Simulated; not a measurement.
# V_F-Lu_Mg in MgF2 (P4_2/mnm), charge 0

One charge state (0) of a complex in MgF2 (P4_2/mnm), run in a cell of 72 host atoms with 1 site emptied and Lu put on another atom's site.

Program: an electronic-structure code. Level of theory: plane-wave PAW DFT, PBEsol; relaxation and single points of a defect supercell. Results are calculated unless marked as measured.

## 1. Set-up

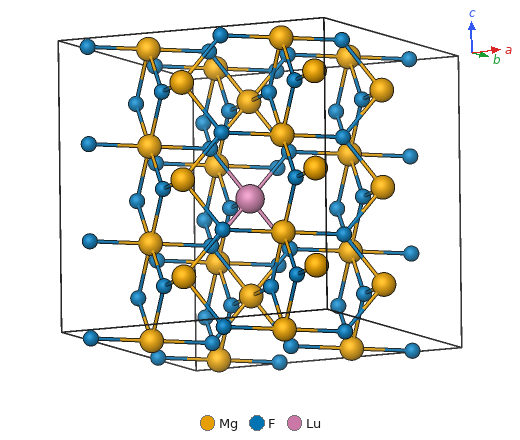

Start, viewed slightly off an axis; magnesium orange, fluorine blue, lutetium pink. Some periodic images of atoms are drawn too.

The cell holds 71 atoms: 23 Mg, 47 F and 1 Lu. Its edges and angles: a = 9.279 Å, b = 9.279 Å, c = 9.191 Å, α = 90.0°, β = 90.0°, γ = 90.0°. It derives from MgF2 (space group P4_2/mnm). Nearest the centre at fractional (0.326, 0.674, 0.500): Lu25 at 1.00 Å, F28 at 2.24 Å, F32 at 2.24 Å, F27 at 2.24 Å, F34 at 2.24 Å, Mg61 at 2.75 Å, Mg67 at 2.75 Å, F29 at 2.99 Å.

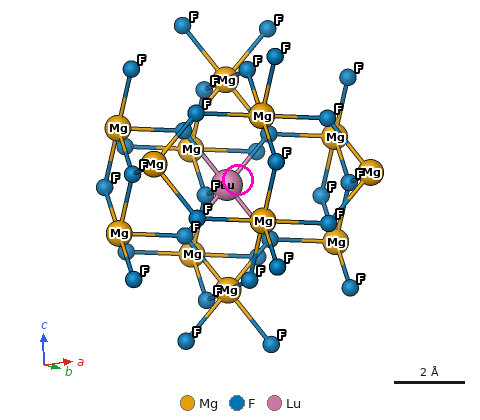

The atoms within 5 Å of the centre. A ring marks the centre wherever it is empty.

Screening for the image-charge correction: ε∞ = (2.03, 2.03, 2.06), ε0 = (5.73, 5.73, 4.84), from a response run on this crystal (DFPT, PBEsol) at that run's own cell.

The cell's shortest repeat is 9.2 Å.

Spin is on, and the cell's moment is fixed at 2 μB.

## 2. Geometry, PBEsol

Random displacements of about 0.05 Å break the site symmetry at the start, so that the relaxation can reach a distorted minimum if there is one. Forces are taken at one point at (¼, ¼, ¼). The moment is locked at 2 μB to get this spin state; other moments, where tried, are runs of their own.

q0_M2.relax/input.yaml reads:

```yaml
crystal:
  lattice:
    - [9.27873723, 0.0, 0.0]
    - [0.0, 9.27873723, 0.0]
    - [0.0, 0.0, 9.19092355]
  atoms:
    - { symbol: Mg, position: [0.25, 0.25, 0.16666667] }
    - { symbol: Mg, position: [0.0, 0.0, 0.0] }
    - { symbol: F, position: [0.34826869, 0.34826869, 0.0] }
    - { symbol: F, position: [0.40173131, 0.09826869, 0.16666667] }
    - { symbol: F, position: [0.15173131, 0.15173131, 0.0] }
    - { symbol: F, position: [0.09826869, 0.40173131, 0.16666667] }
    - { symbol: Mg, position: [0.25, 0.25, 0.5] }
    - { symbol: Mg, position: [0.0, 0.0, 0.33333333] }
    - { symbol: F, position: [0.34826869, 0.34826869, 0.33333333] }
    - { symbol: F, position: [0.40173131, 0.09826869, 0.5] }
    - { symbol: F, position: [0.15173131, 0.15173131, 0.33333333] }
    - { symbol: F, position: [0.09826869, 0.40173131, 0.5] }
    - { symbol: Mg, position: [0.25, 0.25, 0.83333333] }
    - { symbol: Mg, position: [0.0, 0.0, 0.66666667] }
    - { symbol: F, position: [0.34826869, 0.34826869, 0.66666667] }
    - { symbol: F, position: [0.40173131, 0.09826869, 0.83333333] }
    - { symbol: F, position: [0.15173131, 0.15173131, 0.66666667] }
    - { symbol: F, position: [0.09826869, 0.40173131, 0.83333333] }
    - { symbol: Mg, position: [0.25, 0.75, 0.16666667] }
    - { symbol: Mg, position: [0.0, 0.5, 0.0] }
    - { symbol: F, position: [0.34826869, 0.84826869, 0.0] }
    - { symbol: F, position: [0.40173131, 0.59826869, 0.16666667] }
    - { symbol: F, position: [0.15173131, 0.65173131, 0.0] }
    - { symbol: F, position: [0.09826869, 0.90173131, 0.16666667] }
    - { symbol: Lu, position: [0.25, 0.75, 0.5] }
    - { symbol: Mg, position: [0.0, 0.5, 0.33333333] }
    - { symbol: F, position: [0.34826869, 0.84826869, 0.33333333] }
    - { symbol: F, position: [0.15173131, 0.65173131, 0.33333333] }
    - { symbol: F, position: [0.09826869, 0.90173131, 0.5] }
    - { symbol: Mg, position: [0.25, 0.75, 0.83333333] }
    - { symbol: Mg, position: [0.0, 0.5, 0.66666667] }
    - { symbol: F, position: [0.34826869, 0.84826869, 0.66666667] }
    - { symbol: F, position: [0.40173131, 0.59826869, 0.83333333] }
    - { symbol: F, position: [0.15173131, 0.65173131, 0.66666667] }
    - { symbol: F, position: [0.09826869, 0.90173131, 0.83333333] }
    - { symbol: Mg, position: [0.75, 0.25, 0.16666667] }
    - { symbol: Mg, position: [0.5, 0.0, 0.0] }
    - { symbol: F, position: [0.84826869, 0.34826869, 0.0] }
    - { symbol: F, position: [0.90173131, 0.09826869, 0.16666667] }
    - { symbol: F, position: [0.65173131, 0.15173131, 0.0] }
    - { symbol: F, position: [0.59826869, 0.40173131, 0.16666667] }
    - { symbol: Mg, position: [0.75, 0.25, 0.5] }
    - { symbol: Mg, position: [0.5, 0.0, 0.33333333] }
    - { symbol: F, position: [0.84826869, 0.34826869, 0.33333333] }
    - { symbol: F, position: [0.90173131, 0.09826869, 0.5] }
    - { symbol: F, position: [0.65173131, 0.15173131, 0.33333333] }
    - { symbol: F, position: [0.59826869, 0.40173131, 0.5] }
    - { symbol: Mg, position: [0.75, 0.25, 0.83333333] }
    - { symbol: Mg, position: [0.5, 0.0, 0.66666667] }
    - { symbol: F, position: [0.84826869, 0.34826869, 0.66666667] }
    - { symbol: F, position: [0.90173131, 0.09826869, 0.83333333] }
    - { symbol: F, position: [0.65173131, 0.15173131, 0.66666667] }
    - { symbol: F, position: [0.59826869, 0.40173131, 0.83333333] }
    - { symbol: Mg, position: [0.75, 0.75, 0.16666667] }
    - { symbol: Mg, position: [0.5, 0.5, 0.0] }
    - { symbol: F, position: [0.84826869, 0.84826869, 0.0] }
    - { symbol: F, position: [0.90173131, 0.59826869, 0.16666667] }
    - { symbol: F, position: [0.65173131, 0.65173131, 0.0] }
    - { symbol: F, position: [0.59826869, 0.90173131, 0.16666667] }
    - { symbol: Mg, position: [0.75, 0.75, 0.5] }
    - { symbol: Mg, position: [0.5, 0.5, 0.33333333] }
    - { symbol: F, position: [0.84826869, 0.84826869, 0.33333333] }
    - { symbol: F, position: [0.90173131, 0.59826869, 0.5] }
    - { symbol: F, position: [0.65173131, 0.65173131, 0.33333333] }
    - { symbol: F, position: [0.59826869, 0.90173131, 0.5] }
    - { symbol: Mg, position: [0.75, 0.75, 0.83333333] }
    - { symbol: Mg, position: [0.5, 0.5, 0.66666667] }
    - { symbol: F, position: [0.84826869, 0.84826869, 0.66666667] }
    - { symbol: F, position: [0.90173131, 0.59826869, 0.83333333] }
    - { symbol: F, position: [0.65173131, 0.65173131, 0.66666667] }
    - { symbol: F, position: [0.59826869, 0.90173131, 0.83333333] }
  host:
    repeats: [2, 2, 3]
    atoms:
      - { symbol: Mg, position: [0.5, 0.5, 0.5] }
      - { symbol: Mg, position: [0.0, 0.0, 0.0] }
      - { symbol: F, position: [0.69653738, 0.69653738, 0.0] }
      - { symbol: F, position: [0.80346262, 0.19653738, 0.5] }
      - { symbol: F, position: [0.30346262, 0.30346262, 0.0] }
      - { symbol: F, position: [0.19653738, 0.80346262, 0.5] }
basis:
  ecutwfc: 420
  xc_grid: 2
hamiltonian:
  xc: pbesol
  pseudopotentials: { kind: paw, paw: { folder: soft_1 }, xc_functional: pbe }
kpoints:
  mp_grid: { grid: [1, 1, 1], shift: [0.25, 0.25, 0.25] }
magnetization:
  spin_polarized: true
  initial_magnetization: 2
  spin_locking: { lock_magnetization: hard }
scf:
  occupations: { method: fixed }
  max_iter: 80
output:
  forces: true
  charged_corrections:
    epsilon: [2.03, 2.03, 2.06]
    static_epsilon: [5.73, 5.73, 4.84]
    defect_position: [0.325866, 0.674134, 0.5]
relax:
  f_tol: 0.02
  max_steps: 80
  random_displacement: { amplitude: 0.05, seed: 589 }
checkpoint:
  write: "../q0_M2.relax.run"
  compress: false
  write_wavefunctions: true
  write_every: 100000
```

Launch:

```
$ dft run input.yaml --threads 4 --pin off --max-ram 15073MiB --backend cpu --events-out ev --progress --plain --runs-dir out
```

Numbers of over 12 decimals in the logs are rounded to 6 here.

Log:

```text
[... repeated set-up lines and file paths are left out, and long positions are rounded to six places ...]
Engine: dft, aarch64-unknown-linux-gnu
Pseudopotentials: kind: paw
Pseudopotential: Mg, paw, valence charge 10, recommended cutoff 420 eV (normal), soft_1/Mg.paw
Pseudopotential: F, paw, valence charge 7, recommended cutoff 420 eV (normal), soft_1/F.paw
Pseudopotential: Lu, paw, valence charge 25, recommended cutoff 420 eV (normal), soft_1/Lu.paw
Functional definition: PBEsol
  exchange = pbesol_x
  correlation = pbesol_c
Crystal: 71 atoms, lattice volume = 791.292 Å³
Basis set: ecut = 420 eV, 15483 PW (Γ), exchange–correlation on 128×128×128 points (8 copies of the dense FFT grid, shifted against one another)
Bands: 364, of which v1, the nominal top of the filled ones, is band 292 counted from 1 (291 counted from 0)
Symmetry: 1 space group operations
k-points: 1
Non-local potential: Mg, projectors of the file, l = 0: 3, l = 1: 2, l = 2: 1
Non-local potential: F, projectors of the file, l = 0: 2, l = 1: 2, l = 2: 1
Non-local potential: Lu, projectors of the file, l = 0: 3, l = 1: 2, l = 2: 2, l = 3: 3
PAW form: soft (Blöchl's): semilocal exchange-correlation on the pseudo side does not see the compensation charge
PAW frozen core: Mg, regenerated for the run's functional, and the local potential with it (the file was generated under x = pbe(κ = 0.804, μ = 0.219515), c = pbe(β = 0.066725))
PAW frozen core: F, regenerated for the run's functional, and the local potential with it (the file was generated under x = pbe(κ = 0.804, μ = 0.219515), c = pbe(β = 0.066725))
PAW frozen core: Lu, regenerated for the run's functional, and the local potential with it (the file was generated under x = pbe(κ = 0.804, μ = 0.219515), c = pbe(β = 0.066725))
PAW one-centre angular grid: Mg, 110 points (default); XC on 64 Gauss nodes
PAW one-centre angular grid: F, 110 points (default); XC on 64 Gauss nodes
PAW one-centre angular grid: Lu, 590 points (default); XC on 64 Gauss nodes
Initial density: superposition of atomic densities (chi_scale 0.1, normalization cell, long waves kept (reshape's long-wave potential 0.80 eV rms))
Starting moments: Σ|m| = 2 μB on 71 of 71 sites
Initial wavefunctions: pseudopotential atomic-orbital guess
Functional: x = pbesol(κ = 0.804, μ = 0.123457), c = pbesol(β = 0.046)
SCF iter   1: F=—  HF=-96390.730641 eV  |F-HF|=—  |Δ(HF+E_count)|=         —  Δρ=1.01e-1 (↑9.36e-2 ↓1.01e-1)  dr2=6.08e2  dr2_m=6.56e-1  M=2.000 μB ∫|m|=2.092 μB  β_m=0.30  ethr=3.10e-3  ⟨swp⟩=3.0  Hψ=2278  notcnv=0  defer=138
preconditioner: auto → Resta (q_TF=auto, 2.594 Å⁻¹)  ε∞=3.1  [insulator: Δε(μ)=0.067 eV  Ē_g=17.865 eV  n_scr=250 (ndim 8)  ℏωp=26.1 eV  f_vac=0.004  ε∞_Penn≈3.1]
spin=Collinear: Resta preconditioning applied to the charge; magnetization (m = ρ↑ − ρ↓) channel mixes plain (no charge-response kernel on spin).
SCF iter   2: F=—  HF=-96334.342360 eV  |F-HF|=—  |Δ(HF+E_count)|=    5.64e1  Δρ=3.98e-2 (↑3.63e-2 ↓3.98e-2)  dr2=3.48e1  dr2_m=1.68e-1  M=2.000 μB ∫|m|=2.010 μB  β_m=0.30  ethr=3.10e-3  ⟨swp⟩=4.0  Hψ=1720  notcnv=0  defer=138
SCF iter   3: F=—  HF=-96326.119985 eV  |F-HF|=—  |Δ(HF+E_count)|=    8.22e0  Δρ=2.62e-2 (↑2.37e-2 ↓2.62e-2)  dr2=1.66e1  dr2_m=9.47e-2  M=2.000 μB ∫|m|=2.011 μB  β_m=0.46  ethr=3.10e-3  ⟨swp⟩=4.0  Hψ=1293  notcnv=0  defer=138
SCF iter   4: F=—  HF=-96322.964489 eV  |F-HF|=—  |Δ(HF+E_count)|=    3.16e0  Δρ=9.80e-3 (↑9.29e-3 ↓9.80e-3)  dr2=2.94e0  dr2_m=1.62e-2  M=2.000 μB ∫|m|=2.018 μB  β_m=0.48  ethr=2.85e-3  ⟨swp⟩=3.0  Hψ=1340  notcnv=0  defer=138
SCF iter   5: F=—  HF=-96322.343119 eV  |F-HF|=—  |Δ(HF+E_count)|=   6.21e-1  Δρ=3.31e-3 (↑3.30e-3 ↓3.31e-3)  dr2=4.49e-1  dr2_m=2.54e-3  M=2.000 μB ∫|m|=2.020 μB  β_m=0.53  ethr=5.03e-4  ⟨swp⟩=3.0  Hψ=1400  notcnv=0  defer=140
SCF iter   6: F=—  HF=-96322.264456 eV  |F-HF|=—  |Δ(HF+E_count)|=   7.87e-2  Δρ=2.19e-3 (↑2.19e-3 ↓2.19e-3)  dr2=9.73e-2  dr2_m=3.44e-4  M=2.000 μB ∫|m|=2.021 μB  β_m=0.66  ethr=7.69e-5  ⟨swp⟩=3.0  Hψ=1388  notcnv=0  defer=140
SCF iter   7: F=—  HF=-96322.263849 eV  |F-HF|=—  |Δ(HF+E_count)|=   6.06e-4  Δρ=4.31e-4 (↑4.31e-4 ↓4.26e-4)  dr2=4.07e-3  dr2_m=3.41e-5  M=2.000 μB ∫|m|=2.019 μB  β_m=0.70  ethr=1.67e-5  ⟨swp⟩=3.0  Hψ=1327  notcnv=0  defer=140
SCF iter   8: F=—  HF=-96322.268797 eV  |F-HF|=—  |Δ(HF+E_count)|=   4.95e-3  Δρ=2.09e-4 (↑2.07e-4 ↓2.09e-4)  dr2=1.17e-3  dr2_m=3.68e-6  M=2.000 μB ∫|m|=2.019 μB  β_m=0.85  ethr=6.97e-7  ⟨swp⟩=3.0  Hψ=1157  notcnv=0  defer=140
SCF iter   9: F=—  HF=-96322.270048 eV  |F-HF|=—  |Δ(HF+E_count)|=   1.25e-3  Δρ=1.88e-4 (↑1.88e-4 ↓1.85e-4)  dr2=7.09e-4  dr2_m=5.59e-7  M=2.000 μB ∫|m|=2.019 μB  β_m=0.79  ethr=2.00e-7  ⟨swp⟩=2.0  Hψ=1137  notcnv=0  defer=140
SCF iter  10: F=—  HF=-96322.269907 eV  |F-HF|=—  |Δ(HF+E_count)|=   1.41e-4  Δρ=3.55e-5 (↑3.55e-5 ↓3.19e-5)  dr2=2.10e-5  dr2_m=1.20e-6  M=2.000 μB ∫|m|=2.019 μB  β_m=0.78  ethr=1.21e-7  ⟨swp⟩=2.0  Hψ=1134  notcnv=0  defer=140
SCF iter  11: F=—  HF=-96322.269921 eV  |F-HF|=—  |Δ(HF+E_count)|=   1.49e-5  Δρ=1.15e-5 (↑1.15e-5 ↓9.90e-6)  dr2=2.90e-6  dr2_m=1.44e-7  M=2.000 μB ∫|m|=2.019 μB  β_m=0.89  ethr=1.71e-9  ⟨swp⟩=4.0  Hψ=2102  notcnv=0
SCF iter  12: F=-96322.269924 eV  HF=-96322.269924 eV  |F-HF|=7.98e-7  |Δ(HF+E_count)|=   2.84e-6  Δρ=1.01e-5 (↑9.90e-6 ↓1.01e-5)  dr2=1.77e-6  dr2_m=5.68e-9  M=2.000 μB ∫|m|=2.019 μB  ethr=4.96e-10  ⟨swp⟩=4.0  Hψ=2061  notcnv=0
SCF 1 converged in 12 iterations: F = -96322.269924 eV  dr2 = 1.77e-6
  greatest PAW one-centre occupation: 1.000 electrons in one spin orbital (limit 2), on the Lu atom at site 24 (counted from 0), in its partial waves of l = 1
relax step   1: F+E_penalty+E_count = -96322.26992353 eV  Δ(F+E_penalty+E_count) = +0.000e0 eV  max|allowed force component| = 2.620e0 eV/Å  Δτ_max = 0.0000 Å  (12 SCF iters, dr2 threshold 1.00e-5 eV, accepted)
[... the SCF cycles and remarks between the steps are left out from here to the last step ...]
relax step   2: F+E_penalty+E_count = -96323.73722324 eV  Δ(F+E_penalty+E_count) = -1.467e0 eV  max|allowed force component| = 1.261e0 eV/Å  Δτ_max = 0.1203 Å  (8 SCF iters, dr2 threshold 1.00e-4 eV, accepted)
relax step   3: F+E_penalty+E_count = -96324.40348301 eV  Δ(F+E_penalty+E_count) = -6.663e-1 eV  max|allowed force component| = 5.781e-1 eV/Å  Δτ_max = 0.2000 Å  (8 SCF iters, dr2 threshold 9.93e-5 eV, accepted)
relax step   4: F+E_penalty+E_count = -96324.24377724 eV  Δ(F+E_penalty+E_count) = +1.597e-1 eV  max|allowed force component| = 1.192e0 eV/Å  Δτ_max = 0.2000 Å  (8 SCF iters, dr2 threshold 7.03e-5 eV, rejected (line search))
relax step   5: F+E_penalty+E_count = -96324.57683895 eV  Δ(F+E_penalty+E_count) = -1.734e-1 eV  max|allowed force component| = 3.556e-1 eV/Å  Δτ_max = 0.0627 Å  (11 SCF iters, accepted)
relax step   6: F+E_penalty+E_count = -96324.58805002 eV  Δ(F+E_penalty+E_count) = -1.121e-2 eV  max|allowed force component| = 2.455e-1 eV/Å  Δτ_max = 0.0902 Å  (8 SCF iters, dr2 threshold 2.66e-5 eV, accepted)
relax step   7: F+E_penalty+E_count = -96324.60256894 eV  Δ(F+E_penalty+E_count) = -1.452e-2 eV  max|allowed force component| = 3.194e-2 eV/Å  Δτ_max = 0.0346 Å  (8 SCF iters, dr2 threshold 2.28e-5 eV, accepted)
relax step   8: F+E_penalty+E_count = -96324.60315668 eV  Δ(F+E_penalty+E_count) = -5.877e-4 eV  max|allowed force component| = 2.167e-2 eV/Å  Δτ_max = 0.0134 Å  (8 SCF iters, accepted)
SCF iter   1: F=—  HF=-96324.601768 eV  |F-HF|=—  |Δ(HF+E_count)|=         —  Δρ=2.16e-4 (↑2.16e-4 ↓2.07e-4)  dr2=9.39e-4  dr2_m=6.80e-6  M=2.000 μB ∫|m|=2.019 μB  β_m=0.30  ethr=2.11e-6  ⟨swp⟩=5.0  Hψ=1363  notcnv=0  defer=140
SCF iter   2: F=—  HF=-96324.601587 eV  |F-HF|=—  |Δ(HF+E_count)|=   1.81e-4  Δρ=1.29e-4 (↑1.29e-4 ↓1.22e-4)  dr2=3.15e-4  dr2_m=3.56e-6  M=2.000 μB ∫|m|=2.019 μB  β_m=0.47  ethr=1.61e-7  ⟨swp⟩=2.0  Hψ=1180  notcnv=0  defer=140
SCF iter   3: F=—  HF=-96324.601512 eV  |F-HF|=—  |Δ(HF+E_count)|=   7.53e-5  Δρ=4.09e-5 (↑4.09e-5 ↓3.81e-5)  dr2=2.00e-5  dr2_m=4.74e-7  M=2.000 μB ∫|m|=2.019 μB  β_m=0.74  ethr=5.39e-8  ⟨swp⟩=2.0  Hψ=1140  notcnv=0  defer=140
SCF iter   4: F=—  HF=-96324.603387 eV  |F-HF|=—  |Δ(HF+E_count)|=   1.88e-3  Δρ=1.49e-5 (↑1.49e-5 ↓1.44e-5)  dr2=3.88e-6  dr2_m=6.99e-9  M=2.000 μB ∫|m|=2.019 μB  β_m=0.58  ethr=3.43e-9  ⟨swp⟩=2.0  Hψ=1138  notcnv=0  defer=134
SCF iter   5: F=—  HF=-96324.603385 eV  |F-HF|=—  |Δ(HF+E_count)|=   2.40e-6  Δρ=3.14e-6 (↑3.10e-6 ↓3.14e-6)  dr2=3.06e-7  dr2_m=2.45e-9  M=2.000 μB ∫|m|=2.019 μB  β_m=0.56  ethr=6.64e-10  ⟨swp⟩=3.0  Hψ=1531  notcnv=0  defer=136
SCF iter   6: F=—  HF=-96324.603385 eV  |F-HF|=—  |Δ(HF+E_count)|=   2.72e-8  Δρ=1.84e-6 (↑1.67e-6 ↓1.84e-6)  dr2=1.05e-7  dr2_m=2.20e-9  M=2.000 μB ∫|m|=2.019 μB  β_m=0.63  ethr=1.71e-11  ⟨swp⟩=4.0  Hψ=2300  notcnv=0
iter 7 did not close the SCF: its close was put off for a magnetic moment that had not settled (scf_convergence_deferred on its scf_iter line)
SCF iter   7: F=-96324.603385 eV  HF=-96324.603385 eV  |F-HF|=4.71e-9  |Δ(HF+E_count)|=   3.62e-8  Δρ=1.02e-6 (↑1.02e-6 ↓8.62e-7)  dr2=1.70e-8  dr2_m=1.31e-9  M=2.000 μB ∫|m|=2.019 μB  β_m=0.71  ethr=1.71e-11  ⟨swp⟩=4.0  Hψ=2256  notcnv=0
SCF iter   8: F=-96324.603385 eV  HF=-96324.603385 eV  |F-HF|=8.59e-10  |Δ(HF+E_count)|=   9.90e-9  Δρ=4.36e-7 (↑4.36e-7 ↓1.94e-7)  dr2=2.19e-9  dr2_m=3.16e-10  M=2.000 μB ∫|m|=2.019 μB  ethr=2.91e-12  ⟨swp⟩=1.5  Hψ=1873  notcnv=0
SCF 9 converged in 8 iterations: F = -96324.603385 eV  dr2 = 2.19e-9
relax step   9: F+E_penalty+E_count = -96324.60338505 eV  Δ(F+E_penalty+E_count) = -2.284e-4 eV  max|allowed force component| = 4.278e-3 eV/Å  Δτ_max = 0.0046 Å  (8 SCF iters, accepted)
NSCF: frozen V_eff on 1 k-points
the band table was solved once a step of the walk had ended and its energy, with any forces and stress, was formed, with the checks that follow a solve (2904 applications of the Hamiltonian). They found nothing against the state; [...]
SCF converged after 8 iterations
Stability checked in part: among states of this total moment the steps that led to this state did not find it unstable. No probe was made; neither looks for a lower state of another moment (fixed_total_moment; see scf.lower_state_search)
Magnetization: 2.0000 μB (293.0000 up, 291.0000 down)
Absolute magnetization: 2.0240 μB (∫|ρ↑−ρ↓|, with the PAW one-centre terms)
Spin contamination: 0.0021 ħ² per cell (⟨S²⟩ above its minimum at these occupations)
Per-site moments (μB) at R_I (Å): [(0.000643558, 0.819989), (0.000134433, 0.818587), (0.000871115, 0.822846), [... 68 left out ...]
Free energy (F): -96324.603385 eV
Harris-Foulkes:  -96324.603385 eV  (|F-HF|=8.59e-10)
Internal energy: -96324.603385 eV  (E = F + TS)
E sigma→0 (E₀):  -96324.603385 eV
Fermi energy:    9.167734 (↑ 9.493674, ↓ 2.993625) eV
--- Per-component energies (eV) ---
  E_band       = -9521.032694
  E_kinetic    = 11403.766744
  E_local      = -71632.505178  (includes V_loc(G=0)·N_el)
  E_nonlocal   = 9293.571917
  E_hartree    = 25610.479296
  E_xc         = -4412.936322
  E_vxc        = -5685.738084  (∫ρ·V_xc dr)
  E_paw        = -23287.294938  (= ΣΔE_a)
  E_vpaw       = -4121.115797  (= ΣTr[D̂ρ^β])
  E_aug_tail   = 0.029254  (compensation charges beyond the density's cutoff)
  E_ewald      = -43304.254680
  E_core_change = 4.540523  (= ΣΔE_core)
  E_smearing   = -0.000000  (= −TS)
  E_closure    = -0.000000  (closes the sum)
  Σ components = -96324.603385   (vs F -96324.603385, Δ=0.00e0)
--- Forces (eV/Å), atoms counted from 1 ---
  atom   1  Mg    -0.00004700    -0.00094076    -0.00113212
  atom   2  Mg    -0.00068349     0.00030232     0.00035246
  [... 16 atoms left out ...]
  atom  19  Mg     0.00184465    -0.00130746    -0.00028644
  [... 5 atoms left out ...]
  atom  25  Lu    -0.00064702     0.00113766     0.00427848
  [... 1 atom left out ...]
  atom  27  F     -0.00066877     0.00094399    -0.00244033
  atom  28  F     -0.00099357     0.00025044     0.00139156
  atom  29  F      0.00037875    -0.00104687    -0.00011162
  [... 2 atoms left out ...]
  atom  32  F     -0.00047077     0.00032820    -0.00092282
  atom  33  F     -0.00004648    -0.00038627    -0.00028729
  atom  34  F     -0.00084829    -0.00112371     0.00023631
  [... 26 atoms left out ...]
  atom  61  Mg     0.00005520    -0.00019627     0.00040144
  [... 5 atoms left out ...]
  atom  67  Mg    -0.00066549     0.00039073    -0.00007306
  [... 4 atoms left out ...]
  max |Σ_I F_I| component: 5.51e-5 eV/Å
--- Band table (eV) ---
  k-point 0 ↑: bands = ["-68.0160", "-68.0155", "-68.0048", "-68.0045", [... 356 left out ...] "17.9709", "17.9833", "18.0316", "18.0641"]
  k-point 0 ↓: bands = ["-68.0159", "-68.0154", "-68.0046", "-68.0043", [... 356 left out ...] "17.9904", "18.0152", "18.0505", "18.1049"]
--- Relaxed structure (9 steps of the walk, 8 accepted, 0 SCFs on fresh bases) ---
  F+E_penalty+E_count = -96324.60338505 eV   max|allowed force component| = 4.278e-3 eV/Å
  atoms:
    - { symbol: Mg, position: [0.249352, 0.249505, 0.166443] }
    - { symbol: Mg, position: [-0.000149, 0.000430, 0.000506] }
    [... 16 atoms left out ...]
    - { symbol: Mg, position: [0.250277, 0.749852, 0.160895] }
    [... 5 atoms left out ...]
    - { symbol: Lu, position: [0.277372, 0.722741, 0.500472] }
    [... 1 atom left out ...]
    - { symbol: F, position: [0.348642, 0.858156, 0.321987] }
    - { symbol: F, position: [0.140489, 0.653057, 0.321243] }
    - { symbol: F, position: [0.101301, 0.899004, 0.500496] }
    [... 2 atoms left out ...]
    - { symbol: F, position: [0.347247, 0.859650, 0.679654] }
    - { symbol: F, position: [0.401134, 0.598614, 0.845336] }
    - { symbol: F, position: [0.141961, 0.651727, 0.679104] }
    [... 26 atoms left out ...]
    - { symbol: Mg, position: [0.497288, 0.501750, 0.328917] }
    [... 5 atoms left out ...]
    - { symbol: Mg, position: [0.498524, 0.502970, 0.672104] }
    [... 4 atoms left out ...]
```

It took 4.9 min on 4 threads of Arm Neoverse V2, shared host; peak memory 3.2 GiB.

[end of part 1 of 2]

[Logs are printed without paths, hosts, clocks, repeated set-up lines and the standing remarks that a program may print on its own settings, such as how far it seeks lower states.]

[Hosts, paths, dates, database ids (printed as entryN), source tags and the programs' standing remarks are cut or masked in the printed files.]

[A defect's name tells the site on which it was built; relaxed atoms can leave that site.]

[For some hosts the program warned that the k-mesh of the response run may be too coarse for force constants and the static dielectric constant; such warnings are not shown here.]
